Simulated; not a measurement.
# C₂H₇NOSi: single-point calculation

- system: C₂H₇NOSi
- method: RKS B3LYP-D4/def2-TZVPP

The geometry comes from this level: PBE0-D4/def2-TZVP. Figures and captions count atoms from 1; the log counts them from 0 in places.

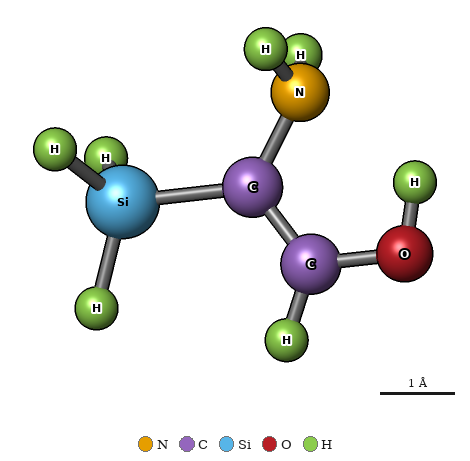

Figure 1. The structure as given in the input (ball-and-stick view, seen at a tilt).

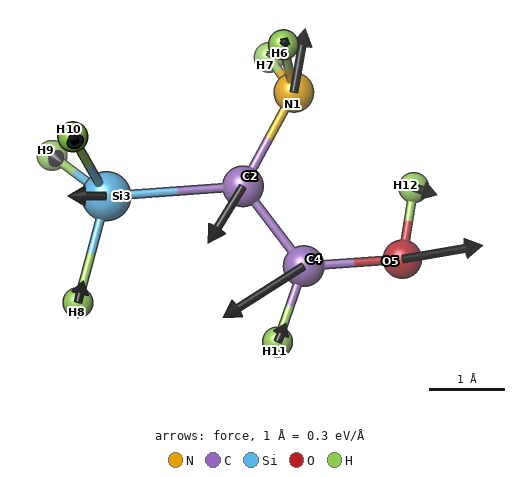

Figure 2. Forces on the atoms as black arrows (ball-and-stick view, seen on its broad side; atoms are numbered from 1 in the order of the input). The largest act on C4 (0.39 eV/Å); O5 (0.33 eV/Å); C2 (0.27 eV/Å); N1 (0.27 eV/Å), among others. The geometry is not a stationary point of this energy.

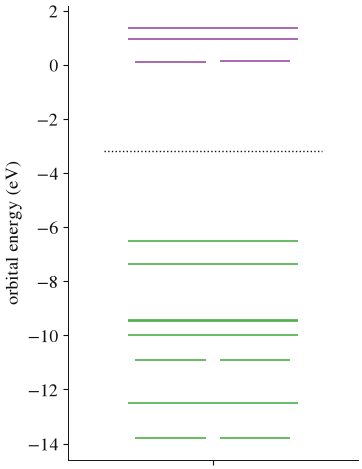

Figure 3. Orbital energies near the frontier; the dotted line parts filled from empty levels, and levels within 0.02 eV of each other stand side by side. Highest filled −6.50 eV, lowest empty 0.11 eV, 6.61 eV apart.

The input and output of the run follow.

Input:
```yaml
crystal:
  periodic: [false, false, false]
  atoms:
    - {symbol: N, position_ang: [-0.659508, 1.346401, 0.045404]}
    - {symbol: C, position_ang: [-0.107254, 0.015097, -0.066414]}
    - {symbol: Si, position_ang: [1.445392, -0.509586, 0.786868]}
    - {symbol: C, position_ang: [-0.822385, -0.811730, -0.847076]}
    - {symbol: O, position_ang: [-1.943163, -0.434808, -1.463665]}
    - {symbol: H, position_ang: [-0.012620, 2.050037, -0.290630]}
    - {symbol: H, position_ang: [-0.883381, 1.580030, 1.005500]}
    - {symbol: H, position_ang: [1.738604, -1.932634, 0.467386]}
    - {symbol: H, position_ang: [1.321669, -0.352660, 2.264720]}
    - {symbol: H, position_ang: [2.598507, 0.336911, 0.365267]}
    - {symbol: H, position_ang: [-0.546030, -1.842856, -1.035449]}
    - {symbol: H, position_ang: [-2.052732, 0.500696, -1.197812]}
basis:
  gaussian: {orbitals: def2-TZVPP}
hamiltonian: {xc: {name: B3LYP}, dispersion: d4}
output: {forces: true, orbitals: {seedname: orbitals}}
```

Launch command:
```bash
dft run in.yaml --threads 4 --pin off --events-out ev --progress --plain --max-ram 10444MiB
```

Log:
```
Functional definition: B3LYP
  name "B3LYP"
  cite "Stephens, Devlin, Chabalowski & Frisch, J. Phys. Chem. 98, 11623 (1994) doi:10.1021/j100096a001"
  cite "Becke, Phys. Rev. A 38, 3098 (1988) doi:10.1103/PhysRevA.38.3098"
  cite "Lee, Yang & Parr, Phys. Rev. B 37, 785 (1988) doi:10.1103/PhysRevB.37.785"
  cite "Vosko, Wilk & Nusair, Can. J. Phys. 58, 1200 (1980) doi:10.1139/p80-159"
  parameter a0 = 0.2
  parameter ax = 0.72
  parameter ac = 0.81
  exchange = (1 - a0 - ax)*slater_x + ax*b88_x + a0*exact_x
  correlation = (1 - ac)*vwn_rpa_c + ac*lyp_c
1370 factors; their error is unknown
mean field evaluation 1: about -13595.9939 eV, gradient 6.9e1 eV
mean field evaluation 2: about -13584.0329 eV, gradient 1.0e2 eV
mean field evaluation 4: about -13605.3922 eV, gradient 4.4e0 eV
mean field evaluation 8: about -13605.4306 eV, gradient 2.1e-1 eV
mean field evaluation 16: about -13605.4429 eV, gradient 3.7e-4 eV
mean field -13605.44294183 eV, -499.9908060117 hartree, gradient 2.7e-5 eV, S^2 0.000000; 0 other end points of the search recorded, 0 dependent functions left out
the calculation of the forces begins
reference -13605.44321513 eV, -499.9908160553 hartree; 24, 24 occupied and 240, 240 virtual orbitals, 1370 factors
Total energy: -13605.83859497 eV, -500.0053459967 hartree
Atom 0 at    -0.659508     1.346401     0.045404 Å, force    -0.033415     0.254744     0.069726 eV/Å
Atom 1 at    -0.107254     0.015097    -0.066414 Å, force     0.115576    -0.248621    -0.012211 eV/Å
Atom 2 at     1.445392    -0.509586     0.786868 Å, force     0.135265    -0.033703     0.078671 eV/Å
Atom 3 at    -0.822385    -0.811730    -0.847076 Å, force     0.274500    -0.268234     0.087043 eV/Å
Atom 4 at    -1.943163    -0.434808    -1.463665 Å, force    -0.276457     0.124221    -0.140649 eV/Å
Atom 5 at    -0.012620     2.050037    -0.290630 Å, force    -0.018311     0.030764     0.007507 eV/Å
Atom 6 at    -0.883381     1.580030     1.005500 Å, force    -0.010947     0.034475    -0.003466 eV/Å
Atom 7 at     1.738604    -1.932634     0.467386 Å, force    -0.016712     0.090874     0.021750 eV/Å
Atom 8 at     1.321669    -0.352660     2.264720 Å, force     0.009825    -0.007971    -0.088691 eV/Å
Atom 9 at     2.598507     0.336911     0.365267 Å, force    -0.068583    -0.050405     0.027984 eV/Å
Atom 10 at    -0.546030    -1.842856    -1.035449 Å, force    -0.027816     0.081406     0.010830 eV/Å
Atom 11 at    -2.052732     0.500696    -1.197812 Å, force    -0.082925    -0.007551    -0.058493 eV/Å
Dipole moment:     0.062764     0.281337     0.144200 e Å
```

Results in brief:

```tsv
quantity	value
outcome	converged
total energy	−13605.8386 eV
mean-field energy	−13605.4432 eV
dispersion energy	−0.3954 eV
SCF solution under orbital rotations	stable
HOMO	−6.50 eV
LUMO	0.11 eV
largest force (length of the vector)	0.394 eV/Å
dipole moment	1.55 D
hardware	4 threads of Arm Neoverse V1, 23 GiB of memory available, shared host
wall time	4.8 s (CPU time 18 s)
peak memory	0.74 GiB
```
